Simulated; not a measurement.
# LaAg (Pm-3m): following an unstable mode, part 2 of 3

Wanted: the energy along a soft mode of LaAg (Pm-3m) and the structure at the end.

DFT PBEsol, scalar-relativistic, plane waves, PAW; PAW set soft_1.

So far, highest frequency on the path or at a solved wavevector (cm⁻¹): step 2 (phonons on a q mesh) 107. Also lowest frequency on the path (cm⁻¹): step 2 -23.2.

**4. The mode frozen in, largest atomic shift 0.32 Å**

The atoms are moved along the unstable eigenvector, the largest shift by 0.32 Å, with the cell fixed.

The input, input.yaml:

```yaml
crystal:
  lattice:
    - [-3.7526062995, 0.0, 0.0]
    - [0.0, -3.7526062995, -3.7526062995]
    - [0.0, -3.7526062995, 3.7526062995]
  atoms:
    - { symbol: La, position: [0.5, -0.0244503257, 0.4755496743] }
    - { symbol: La, position: [0.5, 0.5244503257, 0.0244503257] }
    - { symbol: Ag, position: [0.0, 0.4573629666, 0.5426370334] }
    - { symbol: Ag, position: [0.0, 0.0426370334, -0.0426370334] }
kpoints:
  mp_grid: { grid: [12, 8, 8] }
hamiltonian:
  xc: pbesol
  pseudopotentials: { kind: paw, paw: { folder: soft_1 }, xc_functional: pbe }
scf:
  occupations: { method: methfessel_paxton, width: 0.2 }
output:
  forces: true
  stress: true
  eigenvalues: true
```

Launch:

```
> dft run input.yaml --threads 4 --pin off --max-ram 10240MiB --backend cpu --events-out ev --progress --plain --runs-dir out
```

Numbers of over 12 decimals in the logs are rounded to 6 here.

What it wrote:

```text
[...]
Crystal: 4 atoms, lattice volume = 105.689 Å³
Basis set: ecut = 420 eV, 2045 PW (Γ), exchange–correlation on 54×72×72 points (8 copies of the dense FFT grid, shifted against one another)
Bands: 36, of which v1, the nominal top of the filled ones, is band 30 counted from 1 (29 counted from 0)
Symmetry: 8 space group operations
[...]
k-points: 147 of 768
[...]
k-point 0: bands = [... 26 lower, 9.1028, 10.7670, 13.2043, 13.3822, 14.1568, 14.2722, 14.4227, 14.8945, ... 8 higher]
  k-point 1: bands = [... 26 lower, 9.0699, 10.7912, 13.1887, 13.3902, 13.8304, 14.3701, 14.5833, 14.8954, ... 8 higher]
  k-point 2: bands = [... 26 lower, 8.9977, 10.8003, 12.9739, 13.4672, 13.7055, 14.4050, 14.5606, 14.7532, ... 8 higher]
  k-point 146: bands = [... 26 lower, 10.5677, 10.7505, 13.3927, 14.1446, 14.1792, 14.1828, 14.3037, 14.8408, ... 8 higher]
[key lines of the parts left out:]
SCF converged after 10 iterations
Free energy (F): -27368.465797 eV
Fermi energy:    13.321894 eV
P = ⅓ Tr σ = -0.9344 GPa (-9.344 kbar)
```

It took 11 s on 4 threads of Arm Neoverse V2, shared host; peak memory 0.78 GiB.

This step gave:

| Item | Value |
| --- | --- |
| pressure | -0.9344 GPa |
| energy from the undistorted cell | -4.893 meV/atom |

The energy, extrapolated to zero smearing, is -4.89 meV/atom against the undistorted cell.

The run ends at a pressure of -0.93 GPa, with forces up to 0.055 eV/Å.

**5. Energy along the mode, all amplitudes (two of the runs are shown above)**

An imaginary frequency means negative curvature, so the energy should fall and then rise again as anharmonic terms take over.

This step gave:

| Item | Value |
| --- | --- |
| depth at the lowest point sampled | 4.893 meV/atom |
| largest atomic shift at that point | 0.32 Å |

The energy from the parent by largest atomic shift:

```
largest atomic shift (Å)  energy from the parent (meV/atom)
                   0.000                                  0
                   0.040                             -0.124
                   0.080                             -0.498
                   0.140                              -1.52
                   0.220                              -3.51
                   0.320                              -4.89
                   0.450                               8.09
```

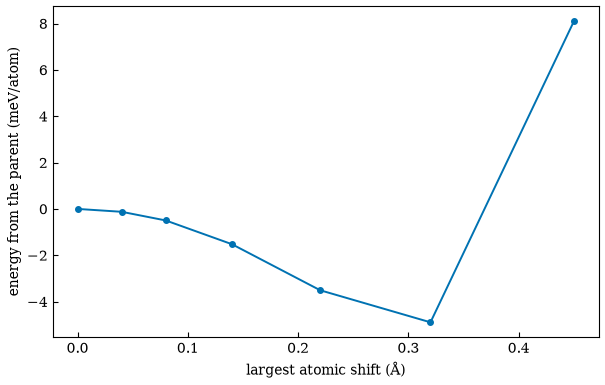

Energy from the parent against largest atomic shift.

Displacement at unit largest shift by atom:

```
atom  x (Å)  y (Å)  z (Å)  size
 La1   0.00   0.57   0.00  0.57
 La2   0.00  -0.57   0.00  0.57
 Ag3   0.00   0.00   1.00  1.00
 Ag4   0.00   0.00  -1.00  1.00
```

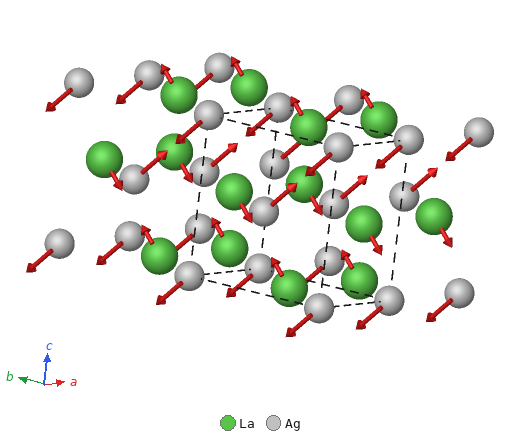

Displacement at unit largest shift as arrows, the longest 1 Å. 2×2×1 cells are drawn. Some periodic images of atoms are drawn too.

The lowest of the steps tried is at 0.32 Å, 4.89 meV/atom below the parent; the bottom of the well need not coincide with a step.

**6. Relaxing from the distorted cell**

Starting from the lowest point found, all atoms and the cell are let go, so that strain and other modes of the same symmetry can join in.

Changes to input.yaml since step 4:

```diff
@@ -21 +21,6 @@
   eigenvalues: true
+relax:
+  adjacent_minimum: "off"
+  f_tol: 0.002
+  max_steps: 120
+  cell: { stress_tol: 0.03 }
```

What it wrote:

```text
[...]
Crystal: 4 atoms, lattice volume = 105.689 Å³
Basis set: ecut = 420 eV, 2045 PW (Γ), exchange–correlation on 54×72×72 points (8 copies of the dense FFT grid, shifted against one another)
Bands: 36, of which v1, the nominal top of the filled ones, is band 30 counted from 1 (29 counted from 0)
Symmetry: 8 space group operations
[...]
k-points: 147 of 768
[...]
SCF iter   1: F=—  HF=-27379.468096 eV  |F-HF|=—  |Δ(HF+E_count)|=         —  Δρ=2.61e-1  dr2=1.27e2  ethr=3.10e-3  ⟨swp⟩=5.8  Hψ=20087  notcnv=0
[...]
SCF iter  10: F=-27368.465797 eV  HF=-27368.465797 eV  |F-HF|=7.91e-9  |Δ(HF+E_count)|=   6.50e-7  S|Δr|=    0.00e0  Δρ=3.41e-6  dr2=1.43e-8  ethr=1.67e-10  ⟨swp⟩=11.1  Hψ=37914  notcnv=0
SCF 1 converged in 10 iterations: F = -27368.465797 eV  dr2 = 1.43e-8
[...]
relax step   1: F+E_penalty+E_count = -27368.46579660 eV  Δ(F+E_penalty+E_count) = +0.000e0 eV  max|allowed force component| = 5.458e-2 eV/Å  Δτ_max = 0.0000 Å  P = -0.934 GPa  Ω = 105.689 Å³  (10 SCF iters, dr2 threshold 1.00e-7 eV, accepted)
Crystal: 4 atoms, lattice volume = 103.082 Å³
Bands: 42, of which v1, the nominal top of the filled ones, is band 30 counted from 1 (29 counted from 0)
[...]
SCF iter   6: F=-27368.472940 eV  HF=-27368.472940 eV  |F-HF|=1.36e-7  |Δ(HF+E_count)|=   2.55e-7  S|Δr|=    0.00e0  Δρ=1.14e-5  dr2=2.36e-7  ethr=6.67e-10  ⟨swp⟩=9.7  Hψ=33832  notcnv=0
the search or the solves at the SCF's close seem to have found levels that the self-consistency loop had missed (the run counts 1). By its estimate they hold under 1e-12 electrons; where the run keeps them, the occupations were computed again with them
SCF 2 converged in 6 iterations: F = -27368.472940 eV  dr2 = 2.36e-7
relax step   2: F+E_penalty+E_count = -27368.47293967 eV  Δ(F+E_penalty+E_count) = -7.143e-3 eV  max|allowed force component| = 8.054e-2 eV/Å  Δτ_max = 0.0146 Å  P = +0.439 GPa  Ω = 103.082 Å³  energy of the carried Pulay correction = +4.358e-4 eV  (6 SCF iters, dr2 threshold 4.00e-7 eV, accepted)
Crystal: 4 atoms, lattice volume = 103.373 Å³
[...]
SCF iter   6: F=-27368.475770 eV  HF=-27368.475770 eV  |F-HF|=4.31e-8  |Δ(HF+E_count)|=   2.15e-7  S|Δr|=    0.00e0  Δρ=1.35e-5  dr2=1.96e-7  ethr=6.67e-10  ⟨swp⟩=9.5  Hψ=33166  notcnv=0
[...]
SCF 3 converged in 6 iterations: F = -27368.475770 eV  dr2 = 1.96e-7
relax step   3: F+E_penalty+E_count = -27368.47576973 eV  Δ(F+E_penalty+E_count) = -2.830e-3 eV  max|allowed force component| = 7.161e-3 eV/Å  Δτ_max = 0.0233 Å  P = +0.023 GPa  Ω = 103.373 Å³  energy of the carried Pulay correction = +3.865e-4 eV  (6 SCF iters, dr2 threshold 4.00e-7 eV, accepted)
[...]
relax step   4: F+E_penalty+E_count = -27368.47592465 eV  Δ(F+E_penalty+E_count) = -1.549e-4 eV  max|allowed force component| = 8.124e-3 eV/Å  Δτ_max = 0.0048 Å  P = -0.005 GPa  Ω = 103.332 Å³  energy of the carried Pulay correction = +3.935e-4 eV  (6 SCF iters, dr2 threshold 2.03e-8 eV, accepted)
[...]
relax step   5: F+E_penalty+E_count = -27368.47597660 eV  Δ(F+E_penalty+E_count) = -5.195e-5 eV  max|allowed force component| = 5.067e-3 eV/Å  Δτ_max = 0.0016 Å  P = -0.008 GPa  Ω = 103.359 Å³  energy of the carried Pulay correction = +3.890e-4 eV  (6 SCF iters, dr2 threshold 6.02e-9 eV, accepted)
[...]
relax step   6: F+E_penalty+E_count = -27368.47599180 eV  Δ(F+E_penalty+E_count) = -1.519e-5 eV  max|allowed force component| = 7.662e-5 eV/Å  Δτ_max = 0.0022 Å  P = -0.001 GPa  Ω = 103.377 Å³  energy of the carried Pulay correction = +3.859e-4 eV  (7 SCF iters, dr2 threshold 1.60e-9 eV, accepted)
[...]
SCF iter   5: F=-27368.475600 eV  HF=-27368.475600 eV  |F-HF|=0.00e0  |Δ(HF+E_count)|=  2.55e-11  S|Δr|=    0.00e0  Δρ=6.52e-8  dr2=3.44e-12  ethr=1.00e-12  ⟨swp⟩=6.4  Hψ=29396  notcnv=0
SCF 7 converged in 5 iterations: F = -27368.475600 eV  dr2 = 3.44e-12
relax step   7: F+E_penalty+E_count = -27368.47559959 eV  Δ(F+E_penalty+E_count) = +3.922e-4 eV  max|allowed force component| = 7.399e-5 eV/Å  Δτ_max = 0.0000 Å  P = -0.001 GPa  Ω = 103.377 Å³  stress off target by 3.41e-3 GPa  SCF on the basis re-selected at this cell (its energy is not comparable with the rows above)  (5 SCF iters)
basis re-selected at this cell: Δ(F+E_penalty+E_count) = +3.922e-4 eV, ΔP = +0.000 GPa vs the last step (what re-selecting the basis moved, of the pressure what is left beyond the Pulay correction that the steps carried, after the strain that the cell walked since its last selection, with what the two solves' SCF thresholds leave and, on support functions, any second-order correction that the steps lacked; it is no m [...]
SCF converged after 5 iterations
[...]
Free energy (F): -27368.475600 eV
[...]
Internal energy: -27368.483527 eV  (E = F + TS)
E sigma→0 (E₀):  -27368.477582 eV
Entropy (-TS):   0.007928 eV (1.982 meV/atom)
Fermi energy:    13.671107 eV
[...]
--- Forces (eV/Å), atoms counted from 1 ---
  atom   1  La    -0.00000000     0.00004358     0.00000000
  atom   2  La     0.00000000    -0.00004358    -0.00000000
  atom   3  Ag     0.00000000    -0.00000000     0.00007399
  atom   4  Ag    -0.00000000     0.00000000    -0.00007399
  max |Σ_I F_I| component: 0.00e0 eV/Å
--- Stress (GPa, compression-positive) ---
       -0.003414      -0.000000      -0.000000
       -0.000000      -0.002938      -0.000000
       -0.000000      -0.000000       0.002567
  P = ⅓ Tr σ = -0.0013 GPa (-0.013 kbar)
--- Band table (eV; the first three rows and the last of 147) ---
  k-point 0: bands = [... 26 lower, 9.4254, 11.1131, 13.4903, 13.7262, 14.6101, 14.6542, 14.8732, 15.2498, ... 8 higher]
  k-point 1: bands = [... 26 lower, 9.3901, 11.1371, 13.4767, 13.7506, 14.2469, 14.7865, 15.0194, 15.2524, ... 8 higher]
  k-point 2: bands = [... 26 lower, 9.3147, 11.1449, 13.3069, 13.8449, 14.0862, 14.8013, 14.9736, 15.1839, ... 8 higher]
  k-point 146: bands = [... 26 lower, 10.8950, 11.0010, 13.6088, 14.5075, 14.5506, 14.6151, 14.6798, 15.2522, ... 8 higher]
--- Relaxed structure (6 steps of the walk, 6 accepted, 1 SCFs on fresh bases) ---
  F+E_penalty+E_count = -27368.47559959 eV   max|allowed force component| = 7.399e-5 eV/Å   (the final SCF, on the basis selected at the relaxed cell)
  cell:  # Å, volume = 103.3772 Å³
    - [-3.749368, 0.0, 0.0]
    - [0.0, -3.688915, -3.737128]
    - [0.0, -3.688915, 3.737128]
  atoms:
    - { symbol: La, position: [0.5, -0.028784, 0.471216] }
    - { symbol: La, position: [0.5, 0.528784, 0.028784] }
    - { symbol: Ag, position: [0.0, 0.458099, 0.541901] }
    - { symbol: Ag, position: [0.0, 0.041901, -0.041901] }
```

The job ended after 59 s (4 threads; peak memory 0.81 GiB; 3.9 min of CPU time).

Relaxation path:

```
step  energy less that of the first step (eV)  largest force component (eV/Å)  pressure (GPa)  volume (Å³)
   1                                   0.0000                          0.0546           -0.93       105.69
   2                                  -0.0071                          0.0805            0.44       103.08
   3                                  -0.0100                          0.0072            0.02       103.37
   4                                  -0.0101                          0.0081           -0.01       103.33
   5                                  -0.0102                          0.0051           -0.01       103.36
   6                                  -0.0102                          0.0001            0.00       103.38
  7*                                  -0.0098                          0.0001            0.00       103.38
```

Relaxation steps marked * repeat the geometry before them on a plane-wave basis chosen anew for their cell, so energy and pressure can jump there.

The run keeps the 8 symmetry operations that it works with, so distortions that break them were not tested.

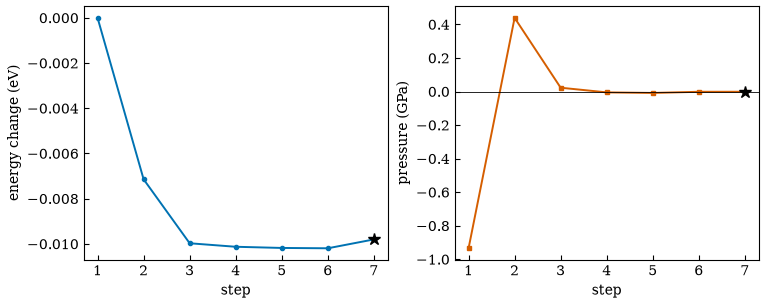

Energy and pressure along the relaxation. Stars mark steps on a basis chosen anew.

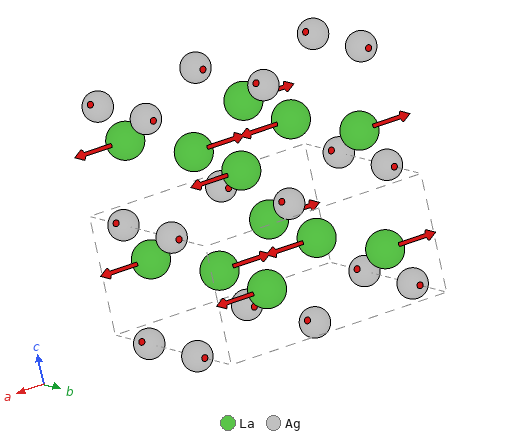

Displacements in the relaxation, exaggerated, measured against the changing cell; the longest in the cell stands for 0.03 Å. 1×1×2 conventional cells are drawn. Some periodic images of atoms are drawn too.

```
conventional cell, symmetrised  before  after  change
                         a (Å)   7.505  7.378  -1.7 %
                         b (Å)   7.505  7.474  -0.4 %
                         c (Å)   3.753  3.749  -0.1 %
              volume (Å³/atom)   26.42  25.84  -2.2 %
```

The atoms that moved most (Å, as changes of fractional coordinates times the final cell):

```
atom     dx      dy      dz  length
 La1  0.000   0.032   0.000   0.032
 La2  0.000  -0.032   0.000   0.032
 Ag4  0.000   0.000   0.006   0.006
 Ag3  0.000   0.000  -0.006   0.006
```

Final coordinates:

```xyz
4
Lattice="-3.7494 0.0000 0.0000 0.0000 -3.6889 -3.7371 0.0000 -3.6889 3.7371" Properties=species:S:1:pos:R:3 pbc="T T T"
La   -1.8747   -1.6321    1.8686
La   -1.8747   -2.0568   -1.8686
Ag    0.0000   -3.6889    0.3132
Ag    0.0000    0.0000   -0.3132
```

Numbers from this step:

```yaml
pressure: -0.001261 GPa
volume_per_atom: 25.84 Å³
```

The distorted start has space group Cmmm; the relaxation ends in Cmmm.

**7. The new phase in its own primitive cell**

The relaxed structure is symmetrised, reduced to its primitive cell and relaxed tightly, as its phonons need.

input.yaml, the sections that differ from step 6:

```yaml
crystal:
  lattice:
    - [3.6889148829, -3.7371284585, 0.0]
    - [3.6889148829, 3.7371284585, 0.0]
    - [0.0, 0.0, 3.7493675354]
  atoms:
    - { symbol: La, position: [0.2212158692, 0.2212158692, 0.5] }
    - { symbol: La, position: [0.7787841308, 0.7787841308, 0.5] }
    - { symbol: Ag, position: [0.2919011359, 0.7080988641, 0.0] }
    - { symbol: Ag, position: [0.7080988641, 0.2919011359, 0.0] }
kpoints:
  mp_grid: { grid: [8, 8, 12] }
relax:
  adjacent_minimum: "off"
  f_tol: 0.001
  max_steps: 60
  cell: { stress_tol: 0.01 }
# hamiltonian, scf, output: as in step 6
```

What it wrote:

```text
[...]
Crystal: 4 atoms, lattice volume = 103.377 Å³
Basis set: ecut = 420 eV, 2045 PW (Γ), exchange–correlation on 72×72×54 points (8 copies of the dense FFT grid, shifted against one another)
Bands: 36, of which v1, the nominal top of the filled ones, is band 30 counted from 1 (29 counted from 0)
Symmetry: 8 space group operations
[...]
k-points: 147 of 768
[...]
cell:  # Å, volume = 103.3772 Å³
    - [3.6889148829, -3.7371284585, 0.0]
    - [3.6889148829, 3.7371284585, 0.0]
    - [0.0, 0.0, 3.7493675354]
  atoms:
    - { symbol: La, position: [0.2212158692, 0.2212158692, 0.5] }
    - { symbol: La, position: [0.7787841308, 0.7787841308, 0.5] }
    - { symbol: Ag, position: [0.2919011359, 0.7080988641, 0.0] }
    - { symbol: Ag, position: [0.7080988641, 0.2919011359, 0.0] }
[key lines of the parts left out:]
SCF converged after 6 iterations
Free energy (F): -27368.475600 eV
Fermi energy:    13.671107 eV
P = ⅓ Tr σ = -0.0013 GPa (-0.013 kbar)
```

Run time: 19 s. Hardware: 4 threads; peak memory 0.72 GiB; 73 s of CPU time.

Little changed from the start: no atom moved by 0.005 Å and no cell edge by 0.1 %.

Numbers from this step:

```yaml
pressure: -0.001260 GPa
```

The largest force component left is 0.074 meV/Å and the pressure is -0.001 GPa, within the tolerances set. The cell now holds 25.84 Å³/atom.

(Part 2 of 3 ends here.)

[Logs are printed without paths, hosts, clocks, repeated set-up lines and the standing remarks that a program may print on its own settings, such as how far it seeks lower states.]

[Hosts, paths, dates, database ids (printed as entryN), source tags and the programs' standing remarks are cut or masked in the printed files.]
